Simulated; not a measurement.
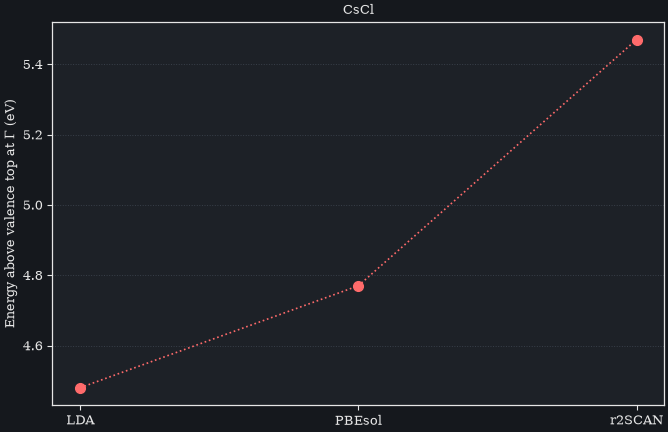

Lowest conduction level at Γ, counted from the valence-band top at X, by several methods on one cell of rocksalt CsCl, space group Fm-3m, 2 atoms in the primitive cell; cubic a = 7.020 Å. All runs are without spin-orbit coupling and carry no moments.

Question: How do the methods rank at Γ?

Answer: From low to high: LDA 4.48, PBEsol 4.77, r2SCAN 5.47 eV.

| method | program | Γ (eV) |
| --- | --- | --- |
| LDA | LAPW | 4.48 |
| PBEsol | LAPW | 4.77 |
| r2SCAN | LAPW | 5.47 |

Settings. LDA: all-electron LAPW, 8×8×8 k mesh, Fermi-Dirac smearing of 0.02 eV. PBEsol: all-electron LAPW, 8×8×8 k mesh, Fermi-Dirac smearing of 0.02 eV. r2SCAN: all-electron LAPW, 8×8×8 k mesh, Fermi-Dirac smearing of 0.02 eV.

Spin-orbit coupling is left out, which matters for Cs. LDA, GGA and most meta-GGA functionals understate gaps. The usual form of CsCl is CsCl-type.

Cost: 3 timed runs behind this (inputs of 2 atoms) took 4.5 to 8.6 s of wall time each, on one thread (processor not recorded). The program was a development build.
